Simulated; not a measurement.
## Quasiparticle gap of ZrO2 (P2_1/c)

Aim: the quasiparticle gap of ZrO2 (P2_1/c), starting from HSE06.

Method: HSE06, then G0W0 on it, plane waves, PAW, in the unnamed code.

**What was measured.**

- Gap 4.61 eV: direct optical gap from Tauc plot, main transition; UV-vis diffuse reflectance, Tauc plot; powder (white zirconia pyrolysed in air at 900 C, about 1% tetragonal, some free carbon) (“Dominating role of crystal structure over defect chemistry in black and white zirconia on visible light photocatalytic activity”, 2018, pmc:5882956).

- Gap 4.85 eV: direct optical gap from Tauc plot, main transition; UV-vis diffuse reflectance, Tauc plot; powder (white zirconia pyrolysed in air at 1400 C, pure monoclinic) (“Dominating role of crystal structure over defect chemistry in black and white zirconia on visible light photocatalytic activity”, 2018, pmc:5882956).

In doubt: masses and optical values from hybrid runs of this build are listed as unsure (step 3), which bears on the screening that GW takes from such a start.

**1. Set-up**

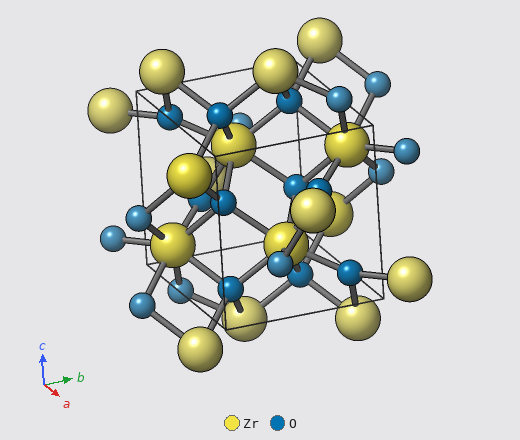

The starting structure, seen slightly off an axis (zirconium yellow, oxygen blue). Some periodic images of atoms are drawn too.

The cell and positions come from the Crystallography Open Database and are kept as given unless a step says otherwise. The default PAW set here is soft_2. Its files were made with PBE.

**2. The starting point: HSE06**

HSE06 mixes in a quarter of exact exchange at short range.

This step: DFT, HSE06, plane waves, PAW.

File input.yaml:

```yaml
crystal:
  lattice:
    - [5.1487, 0.0, 0.0]
    - [0.0, 5.2023, 0.0]
    - [-0.8477618041, 0.0, 5.2551587544]
  atoms:
    - { symbol: Zr, position: [0.2762, 0.0397, 0.209] }
    - { symbol: Zr, position: [0.7238, 0.5397, 0.291] }
    - { symbol: Zr, position: [0.7238, 0.9603, 0.791] }
    - { symbol: Zr, position: [0.2762, 0.4603, 0.709] }
    - { symbol: O, position: [0.449, 0.7559, 0.4792] }
    - { symbol: O, position: [0.551, 0.2559, 0.0208] }
    - { symbol: O, position: [0.551, 0.2441, 0.5208] }
    - { symbol: O, position: [0.449, 0.7441, 0.9792] }
    - { symbol: O, position: [0.0694, 0.3315, 0.3463] }
    - { symbol: O, position: [0.9306, 0.8315, 0.1537] }
    - { symbol: O, position: [0.9306, 0.6685, 0.6537] }
    - { symbol: O, position: [0.0694, 0.1685, 0.8463] }
kpoints:
  mp_grid: { grid: [4, 4, 4] }
  band_path:
    path:
      - [0.0, 0.0, 0.0]
      - [0.0, 0.5, 0.0]
      - [0.0, 0.5, 0.5]
      - [0.0, 0.0, 0.5]
      - [-0.5, 0.0, 0.5]
      - [-0.5, 0.5, 0.5]
      - [-0.5, 0.5, 0.0]
      - [-0.5, 0.0, 0.0]
    npoints: 1
hamiltonian:
  xc: hse06
scf:
  occupations: { method: fixed }
  n_extra_bands: 8
output:
  eigenvalues: true
```

The run is started by

```
> dft run input.yaml --threads 32 --pin off --max-ram 129024MiB --backend cuda --events-out ev --progress --plain --runs-dir out --devices 1 --max-vram 157GiB  # rebuilt from the run's record
```

Numbers of over 12 decimals in the logs are rounded to 6 here.

What it wrote:

```text
scf.n_extra_bands = 8 over 48 filled bands (N_el = 96.0): the run solves 56 bands
GPUs: using 1 of 1 available (devices: 1).
Engine: dft, aarch64-unknown-linux-gnu
Pseudopotentials: kind: paw
Pseudopotential: Zr, paw, valence charge 12, recommended cutoff 420 eV (normal), Zr.paw
Pseudopotential: O, paw, valence charge 6, recommended cutoff 420 eV (normal), O.paw
Functional definition: HSE06
  parameter a = 0.25
  parameter omega = 0.11/bohr
  exchange = pbe_x - a*pbe_x_sr(omega) + a*exact_x_sr(omega)
  correlation = pbe_c
davidson cushion auto → on  (no smearing: the cushion is to keep the highest requested band from converging to the state above it; pin scf.eigensolver.cushion to override)
[...]
Crystal: 12 atoms, lattice volume = 140.760 Å³
Basis set: ecut = 420 eV, 2755 PW (Γ)
Bands: 56, of which v1, the nominal top of the filled ones, is band 48 counted from 1 (47 counted from 0)
Symmetry: 4 space group operations
Space group: P21/c (ITA 14), of the structure as read, at distance tolerance 5.2e-5 Å
k-points: 30 of 64
Non-local potential: Zr, projectors of the file, l = 0: 3, l = 1: 2, l = 2: 2, l = 3: 2
Non-local potential: O, projectors of the file, l = 0: 2, l = 1: 2, l = 2: 1
PAW form: soft (Blöchl's): semilocal exchange-correlation on the pseudo side does not see the compensation charge
PAW frozen core: Zr, regenerated for the run's functional, and the local potential with it (the file was generated under x = pbe(κ = 0.804, μ = 0.219515), c = pbe(β = 0.066725))
PAW frozen core: O, regenerated for the run's functional, and the local potential with it (the file was generated under x = pbe(κ = 0.804, μ = 0.219515), c = pbe(β = 0.066725))
PAW one-centre angular grid: Zr, 590 points (default); XC on 64 Gauss nodes
PAW one-centre angular grid: O, 110 points (default); XC on 96 Gauss nodes
Initial density: superposition of atomic densities (neutral atoms: chi_scale 0, normalization atom), corrected by the library's trained network
Initial wavefunctions: pseudopotential atomic-orbital guess
[...]
Functional: x = pbe(κ = 0.804, μ = 0.219515), c = pbe(β = 0.066725), warm-up for x = pbe(κ = 0.804, μ = 0.219515) + 0.25 (exact − pbe) at short range (hse, ω = 0.207870 Å⁻¹), c = pbe(β = 0.066725); HSE06 as pw.x's `hse` composes it (authors' and Libxc's form: `xc: wpbeh`)
SCF iter   1: F=—  HF=-21296.070523 eV  |F-HF|=—  |Δ(HF+E_count)|=         —  Δρ=3.64e-3  dr2=6.27e-3  ethr=1.77e-3  ⟨swp⟩=5.5  Hψ=7829  notcnv=0
preconditioner: auto → none  [insulator: Δε(μ)=3.690 eV  Ē_g=16.223 eV  n_scr=34 (ndim 8)  ℏωp=29.4 eV  f_vac=0.028]
SCF iter   2: F=—  HF=-21296.078467 eV  |F-HF|=—  |Δ(HF+E_count)|=   7.94e-3  Δρ=2.43e-3  dr2=4.92e-3  ethr=6.53e-6  ⟨swp⟩=5.0  Hψ=6618  notcnv=0
SCF iter   3: F=-21296.077813 eV  HF=-21296.078289 eV  |F-HF|=4.76e-4  |Δ(HF+E_count)|=   1.78e-4  Δρ=1.28e-3  dr2=1.25e-3  ethr=5.12e-6  ⟨swp⟩=3.2  Hψ=4695  notcnv=0
SCF 1 stopped early in 3 iterations: F = -21296.077813 eV  dr2 = 1.25e-3
  greatest PAW one-centre occupation: 0.995 electrons in one spin orbital (limit 2), on the Zr atom at site 3 (counted from 0), in its partial waves of l = 0
[...]
Exchange kernel: α = 0.2500, screened, ω = 0.2079 Å⁻¹, Wigner–Seitz truncation, v(0) = 1045.9460 eV·Å³, q-mesh 4×4×4, nearest image of the exchange supercell L = 20.59 Å, pair-density grid 30×30×30, without the augmentation charges, whose exchange is taken in its separable form by FFT convolution over the k-point mesh (sized by the pseudopotential files, 36×36×36 at the most), smooth part of the exact exchange by density-matrix convolution in up to 5.50 GiB of GPU memory as planned if the GPU has room (build and FFT work areas not counted)
Frozen-core exchange: fock
SCF iter   1: F=—  HF=-21304.810281 eV  |F-HF|=—  |Δ(HF+E_count)|=         —  Δρ=1.36e-2  dr2=4.16e-1  ethr=1.30e-5  ⟨swp⟩=5.8  Hψ=7657  notcnv=0
preconditioner: auto → none  [insulator: Δε(μ)=5.565 eV  Ē_g=18.813 eV  n_scr=34 (ndim 8)  ℏωp=29.4 eV  f_vac=0.027]
SCF iter   2: F=—  HF=-21304.694516 eV  |F-HF|=—  |Δ(HF+E_count)|=   1.16e-1  Δρ=1.06e-2  dr2=8.54e-2  ethr=1.30e-5  ⟨swp⟩=4.9  Hψ=6954  notcnv=0
[...]
SCF iter   7: F=-21304.729470 eV  HF=-21304.729490 eV  |F-HF|=1.93e-5  |Δ(HF+E_count)|=   1.03e-3  Δρ=1.19e-4  dr2=3.38e-5  ethr=1.35e-7  ⟨swp⟩=4.1  Hψ=6101  notcnv=0
SCF 2 stopped early in 7 iterations: F = -21304.729470 eV  dr2 = 3.38e-5
  greatest PAW one-centre occupation: 0.993 electrons in one spin orbital (limit 2), on the Zr atom at site 3 (counted from 0), in its partial waves of l = 0
hybrid outer 1: dexx = +7.140e-2 eV, tail = 1.64e-4 eV
[...]
Exchange kernel: α = 0.2500, screened, ω = 0.2079 Å⁻¹, Wigner–Seitz truncation, v(0) = 1045.9460 eV·Å³, q-mesh 4×4×4, nearest image of the exchange supercell L = 20.59 Å, pair-density grid 30×30×30, without the augmentation charges, whose exchange is taken in its separable form by FFT convolution over the k-point mesh (sized by the pseudopotential files, 36×36×36 at the most), smooth part of the exact exchange by density-matrix convolution in up to 5.50 GiB of GPU memory as planned if the GPU has room (build and FFT work areas not counted)
Frozen-core exchange: fock
SCF iter   1: F=—  HF=-21304.729298 eV  |F-HF|=—  |Δ(HF+E_count)|=         —  Δρ=2.50e-4  dr2=8.53e-5  ethr=8.54e-7  ⟨swp⟩=2.9  Hψ=3798  notcnv=0
[...]
iter 2 solved again at ethr=9.64e-10 eV; its pass at ethr=8.67e-8 eV (dr2=9.25e-7 eV) is discarded
SCF iter   2: F=—  HF=-21304.729273 eV  |F-HF|=—  |Δ(HF+E_count)|=   2.57e-5  Δρ=3.53e-5  dr2=1.57e-6  ethr=9.64e-10  ⟨swp⟩=3.8  Hψ=9526  notcnv=0
SCF iter   3: F=—  HF=-21304.729277 eV  |F-HF|=—  |Δ(HF+E_count)|=   4.73e-6  Δρ=2.82e-5  dr2=1.00e-6  ethr=9.06e-10  ⟨swp⟩=5.3  Hψ=5022  notcnv=0  defer=8
SCF iter   4: F=-21304.729277 eV  HF=-21304.729277 eV  |F-HF|=2.01e-8  |Δ(HF+E_count)|=   2.81e-7  Δρ=6.78e-6  dr2=3.96e-8  ethr=9.06e-10  ⟨swp⟩=3.0  Hψ=4731  notcnv=0
SCF 3 converged in 4 iterations: F = -21304.729277 eV  dr2 = 3.96e-8
[...]
hybrid outer 2: dexx = +5.832e-6 eV, tail = 1.05e-7 eV, Δε = 4.53e-3 eV (about 1.41e-4 eV left of the loop's levels)
[...]
NSCF: frozen V_eff on 8 k-points
hybrid SCF converged: 2 outer / 11 inner (+3 warm-up), last move |dexx| = 5.83e-6 eV, tail = 1.05e-7 eV
Stability not checked: this state was not tested for a lower state beside it, because the functional holds exact exchange (a hybrid, or Hartree-Fock), whose exchange loop this test does not read (fock_operator; see scf.lower_state_search)
Free energy (F): -21304.729278 eV
Frozen-core exchange: fock
Harris-Foulkes:  -21304.729278 eV  (|F-HF|=2.01e-8)
Internal energy: -21304.729278 eV  (E = F + TS)
E sigma→0 (E₀):  -21304.729278 eV
Fermi energy:    9.501678 eV
--- Per-component energies (eV) ---
  E_band       = -553.374812
  E_kinetic    = 2756.167530
  E_local      = -5064.364577  (includes V_loc(G=0)·N_el)
  E_nonlocal   = 670.672145
  E_hartree    = 1700.830100
  E_xc         = -1000.146764
  E_vxc        = -1217.274901  (∫ρ·V_xc dr)
  E_exx        = -283.481412  (= α·E_x^exact, valence–valence)
  E_paw        = -13047.446110  (= ΣΔE_a)
  E_vpaw       = -533.293681  (= ΣTr[D̂ρ^β])
  E_aug_tail   = 0.019778  (compensation charges beyond the density's cutoff)
  E_ewald      = -7035.190292
  E_core_change = -1.789676  (= ΣΔE_core)
  E_smearing   = -0.000000  (= −TS)
  E_closure    = 0.000000  (closes the sum)
  Σ components = -21304.729278   (vs F -21304.729278, Δ=0.00e0)
--- Band table (eV; the first three rows and the last of 30) ---
  k-point 0: bands = [... 44 lower, 8.8728, 8.9527, 9.2521, 9.5017, 15.1129, 15.5282, 15.7774, 16.1176, ... 4 higher]
  k-point 1: bands = [... 44 lower, 8.7984, 8.8771, 9.0746, 9.2540, 15.1856, 15.5330, 15.5505, 16.0249, ... 4 higher]
  k-point 2: bands = [... 44 lower, 8.6499, 8.6499, 8.9999, 8.9999, 15.3529, 15.3529, 15.7015, 15.7015, ... 4 higher]
  k-point 29: bands = [... 44 lower, 8.4203, 8.4203, 8.7434, 8.7434, 15.1787, 15.1787, 15.7489, 15.7489, ... 4 higher]
```

Wall time 9.4 s (1 × NVIDIA GB200 with 32 threads of Arm Neoverse V2, shared host); peak memory 1.8 GiB.

This step gave:

- gap: 5.218 eV
- valence top at: Γ
- conduction bottom at: Y_2
- least direct gap: 5.294 eV
- exact-exchange fraction: 0.25

Over mesh and listed points the gap is 5.218 eV, from k = Γ to k = (-0.500, 0.000, 0.000). The least direct gap found is 5.294 eV, at k = (-0.500, 0.000, 0.000).

**3. G0W0 on the 4×4×4 mesh**

G0W0 replaces the xc potential by a self-energy built once from the orbitals of the start. Levels are corrected in the window of bands that the input names, at points of the mesh.

This step: G0W0 on HSE06, plane waves, PAW.

input.yaml: that of step 2 with these lines changed.

```diff
@@ -20,19 +20,12 @@
   mp_grid: { grid: [4, 4, 4] }
-  band_path:
-    path:
-      - [0.0, 0.0, 0.0]
-      - [0.0, 0.5, 0.0]
-      - [0.0, 0.5, 0.5]
-      - [0.0, 0.0, 0.5]
-      - [-0.5, 0.0, 0.5]
-      - [-0.5, 0.5, 0.5]
-      - [-0.5, 0.5, 0.0]
-      - [-0.5, 0.0, 0.0]
-    npoints: 1
 hamiltonian:
   xc: hse06
+  pseudopotentials: { kind: paw, source: dft }
 scf:
   occupations: { method: fixed }
-  n_extra_bands: 8
-output:
-  eigenvalues: true
+gw:
+  n_empty_bands: 972
+  ecut_chi: 210.0
+  qp_bands: [v4, c4]
+  qp_kpoints: band_edges
+  screening: { model: contour_deformation }
```

What it wrote:

```text
GPUs: using 1 of 1 available (devices: 1).
[...]
Crystal: 12 atoms, lattice volume = 140.760 Å³
Basis set: ecut = 930 eV, 9099 PW (Γ)
Bands: 60, of which v1, the nominal top of the filled ones, is band 48 counted from 1 (47 counted from 0)
Symmetry: 4 space group operations
[...]
k-points: 30 of 64
[...]
SCF iter   1: F=—  HF=-21299.371189 eV  |F-HF|=—  |Δ(HF+E_count)|=         —  Δρ=5.75e-2  dr2=4.65e0  ethr=1.00e-1  ⟨swp⟩=3.3  Hψ=5335  notcnv=0
[...]
SCF iter   2: F=—  HF=-21298.765750 eV  |F-HF|=—  |Δ(HF+E_count)|=   6.05e-1  Δρ=4.10e-2  dr2=1.29e0  ethr=4.85e-3  ⟨swp⟩=3.8  Hψ=5232  notcnv=0
[...]
SCF iter   6: F=-21298.660463 eV  HF=-21298.660482 eV  |F-HF|=1.95e-5  |Δ(HF+E_count)|=   3.99e-3  Δρ=5.25e-4  dr2=1.89e-4  ethr=2.62e-5  ⟨swp⟩=3.0  Hψ=4395  notcnv=0
SCF 1 stopped early in 6 iterations: F = -21298.660463 eV  dr2 = 1.89e-4
[...]
Frozen-core exchange: fock
SCF iter   1: F=—  HF=-21307.319179 eV  |F-HF|=—  |Δ(HF+E_count)|=         —  Δρ=1.39e-2  dr2=4.24e-1  ethr=1.96e-6  ⟨swp⟩=7.3  Hψ=10850  notcnv=0
[...]
SCF iter   2: F=—  HF=-21307.180548 eV  |F-HF|=—  |Δ(HF+E_count)|=   1.39e-1  Δρ=3.46e-3  dr2=1.80e-2  ethr=1.96e-6  ⟨swp⟩=6.0  Hψ=8066  notcnv=0
[...]
hybrid outer 1: dexx = +6.410e-2 eV, tail = 3.38e-5 eV
[...]
SCF 3 converged in 5 iterations: F = -21307.233938 eV  dr2 = 2.45e-8
[...]
21    52     15.8168   -11.3769    -5.0534   -16.9195  0.8204    16.3077    16.3059  root
    22    45      8.4935   -26.0226     3.8914   -21.9193  0.7884     8.2812     8.2816  root
    22    46      8.5317   -25.8757     3.8645   -21.8262  0.7861     8.3464     8.3467  root
    22    47      8.7995   -25.8722     3.8862   -21.8092  0.7839     8.6224     8.6227  root
    22    48      9.3099   -25.8573     3.9112   -21.7864  0.7816     9.1500     9.1503  root
    22    49     14.6820   -10.5449    -4.8033   -15.7878  0.8310    15.1230    15.1217  root
    22    50     15.2510   -10.6545    -5.0288   -16.1404  0.8267    15.7096    15.7080  root
    22    51     15.7188   -11.0077    -5.0524   -16.5360  0.8246    16.1964    16.1946  root
    22    52     15.9064   -10.9823    -5.2254   -16.6928  0.8218    16.3935    16.3916  root
    23    45      8.3944   -25.6646     3.8839   -21.5719  0.7868     8.1852     8.1856  root
    23    46      8.3944   -25.6646     3.8839   -21.5719  0.7868     8.1852     8.1856  root
    23    47      8.8942   -25.6497     3.9072   -21.5596  0.7822     8.7109     8.7113  root
    23    48      8.8942   -25.6497     3.9072   -21.5596  0.7822     8.7109     8.7113  root
    23    49     14.8458   -10.4782    -4.8993   -15.8206  0.8300    15.2902    15.2889  root
    23    50     14.8458   -10.4782    -4.8993   -15.8206  0.8300    15.2902    15.2889  root
    23    51     15.9509   -11.3910    -5.0475   -16.9367  0.8220    16.4511    16.4492  root
    23    52     15.9509   -11.3910    -5.0475   -16.9367  0.8220    16.4511    16.4492  root
    24    45      8.4940   -25.7031     3.8906   -21.6190  0.7843     8.3001     8.3005  root
    24    46      8.6903   -25.9778     3.8360   -21.9644  0.7870     8.5127     8.5130  root
    24    47      8.7709   -25.7042     3.8489   -21.6642  0.7846     8.5795     8.5798  root
    24    48      9.0507   -25.4009     3.9106   -21.3128  0.7800     8.8730     8.8733  root
    24    49     14.9206   -10.8914    -4.7482   -16.0889  0.8283    15.3713    15.3699  root
    24    50     15.1779   -10.6478    -4.9320   -16.0348  0.8292    15.6344    15.6329  root
    24    51     15.7304   -10.8988    -5.1134   -16.4829  0.8241    16.2029    16.2011  root
    24    52     15.9672   -11.1782    -5.1783   -16.8385  0.8195    16.4512    16.4493  root
    25    45      8.3115   -25.4256     3.9155   -21.2907  0.7836     8.0917     8.0921  root
    25    46      8.5550   -26.0181     3.8871   -21.9302  0.7874     8.3539     8.3543  root
    25    47      8.7327   -25.9524     3.8671   -21.9078  0.7851     8.5548     8.5551  root
    25    48      9.0586   -25.5974     3.8612   -21.5640  0.7823     8.8862     8.8865  root
    25    49     14.8416   -10.7063    -4.7665   -15.9155  0.8294    15.2857    15.2843  root
    25    50     15.3686   -10.6054    -5.0504   -16.1084  0.8260    15.8227    15.8211  root
    25    51     15.4067   -10.6389    -4.9590   -16.0501  0.8284    15.8605    15.8590  root
    25    52     16.0254   -11.5033    -5.1212   -17.1275  0.8202    16.5304    16.5284  root
    26    45      8.5440   -26.1696     3.8819   -22.0888  0.7885     8.3446     8.3450  root
    26    46      8.5440   -26.1696     3.8819   -22.0888  0.7885     8.3446     8.3450  root
    26    47      8.7403   -25.5029     3.8823   -21.4356  0.7821     8.5549     8.5552  root
    26    48      8.7403   -25.5029     3.8823   -21.4356  0.7821     8.5549     8.5552  root
    26    49     14.9158   -10.3882    -4.8960   -15.7198  0.8301    15.3528    15.3514  root
    26    50     14.9158   -10.3882    -4.8960   -15.7198  0.8301    15.3528    15.3514  root
    26    51     15.8383   -10.8240    -5.0303   -16.3166  0.8252    16.3023    16.3007  root
[...]
27    49     15.2690   -11.2621    -4.7176   -16.4446  0.8252    15.7355    15.7340  root
    27    50     15.2690   -11.2621    -4.7176   -16.4446  0.8252    15.7355    15.7340  root
    27    51     15.6777   -10.6675    -5.1905   -16.3220  0.8253    16.1433    16.1417  root
    27    52     15.6777   -10.6675    -5.1905   -16.3220  0.8253    16.1433    16.1417  root
    29    45      8.3320   -25.7481     3.8184   -21.7238  0.7875     8.1257     8.1261  root
    29    46      8.3320   -25.7481     3.8184   -21.7238  0.7875     8.1257     8.1261  root
    29    47      8.6549   -25.8715     3.8644   -21.8161  0.7859     8.4636     8.4639  root
    29    48      8.6549   -25.8715     3.8644   -21.8161  0.7859     8.4636     8.4639  root
    29    49     15.0909   -10.4812    -4.8617   -15.7727  0.8286    15.5221    15.5208  root
    29    50     15.0909   -10.4812    -4.8617   -15.7727  0.8286    15.5221    15.5208  root
    29    51     15.6609   -10.4485    -5.0860   -15.9835  0.8273    16.1114    16.1098  root
    29    52     15.6609   -10.4485    -5.0860   -15.9835  0.8273    16.1114    16.1098  root
```

Elapsed: 6.4 min, on 1 × NVIDIA GB200 with 32 threads; peak memory 11 GiB.

Numbers from this step:

```
bands summed                                    : 1020
RPA ε∞ on this mesh (eigenvalues)               : 3.799, 4.058, 4.088
plane waves in the screening matrix             : 973
q-points in the mesh                            : 64
G0W0 gap over the corrected points              : 5.808 eV
k of the valence top                            : 0, 0, 0
k of the conduction bottom                      : -0.5, 0, 0
starting gap on the mesh                        : 5.219 eV
Z at the valence top                            : 0.7804
Z at the conduction bottom                      : 0.8318
least direct G0W0 gap over the corrected points : 5.887 eV
```

Over 24 of 30 irreducible mesh points the G0W0 gap is 5.808 eV, from k = Γ to k = (-0.500, 0.000, 0.000). The HSE06 gap of this run on the mesh is 5.219 eV. The two states that bound the G0W0 gap lie that far apart at the start, so the correction of the gap is 5.808 − 5.219 = +0.589 eV. The start of this run differs from the step before in files (soft_2 PAW and hard PAW) and plane-wave cutoff (420 eV and 930 eV).

Labels follow the order of the start: v1 is the top filled band, c1 the lowest empty one; levels that stay degenerate share a row, the window can cut a multiplet, doubted levels are not marked in this list, bands outside the window were not corrected, and the list may be a part of the corrected levels. Levels before and after the correction, in eV, zero at the valence-band top of each column:

```tsv
	conduction bottom	valence top
HSE06	5.22	0.00
G0W0	5.81	0.00
```

```tsv
	level	occupation	energy (eV)
HSE06	Γ v3	2	-0.548
HSE06	Γ v2	2	-0.249
HSE06	Γ v1	2	0.000
HSE06	Γ c1	0	5.612
HSE06	Γ c2	0	6.027
HSE06	Γ c3	0	6.277
HSE06	(-0.5 0 0) v3	2	-0.587
HSE06	(-0.5 0 0) v2	2	-0.451
HSE06	(-0.5 0 0) v1	2	-0.075
HSE06	(-0.5 0 0) c1	0	5.219
HSE06	(-0.5 0 0) c2	0	6.172
HSE06	(-0.5 0 0) c3	0	6.202
G0W0	Γ v3	2	-0.565
G0W0	Γ v2	2	-0.253
G0W0	Γ v1	2	0.000
G0W0	Γ c1	0	6.159
G0W0	Γ c2	0	6.662
G0W0	Γ c3	0	6.885
G0W0	(-0.5 0 0) v3	2	-0.620
G0W0	(-0.5 0 0) v2	2	-0.465
G0W0	(-0.5 0 0) v1	2	-0.080
G0W0	(-0.5 0 0) c1	0	5.808
G0W0	(-0.5 0 0) c2	0	6.798
G0W0	(-0.5 0 0) c3	0	6.831
```

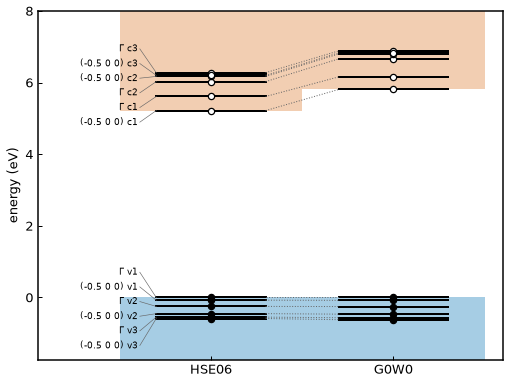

Levels before and after the correction. Shaded: valence and conduction bands. Filled marks are occupied levels, open marks empty ones.

The parts of the quasiparticle energy for the two states that bound the G0W0 gap, in eV on the run's own scale (QP = start + Σx + Σc − Vxc, with Σc at the quasiparticle energy):

```tsv
edge	k	band	start	Σx	Σc	Vxc	Z	QP
valence top	Γ	48	9.412	−25.814	3.927	−21.733	0.780	9.258
conduction bottom	(-0.500, 0.000, 0.000)	49	14.631	−10.469	−4.802	−15.707	0.832	15.066
```

For a hybrid start, Vxc holds its share of exact exchange.

(Continued in part 2 of 2.)

[Paths, hosts, dates, memory and timing lines, banners, echoed tables and standing remarks are left out of the program output.]

[Logs are printed without paths, hosts, clocks, repeated set-up lines and the standing remarks that a program may print on its own settings, such as how far it seeks lower states.]

[Runs of the session that timed out or met a known fault of the program may be left out.]

[Cells called generated may have been cut or substituted from an entry of the Crystallography Open Database or the Materials Project.]

[Hosts, paths, dates, database ids (printed as entryN), source tags and the programs' standing remarks are cut or masked in the printed files.]

[Where an RPA ε∞ is given, it is that of the G0W0 mesh and is not shown converged in it. Names of k-points follow the symmetry that the program found, which can be lower than the space group named. Band edges on a path are those of the sampled points; other points can move an edge, and change direct to indirect where valleys lie close.]

[Hybrid gaps are those of their k-mesh and are not shown converged in it.]
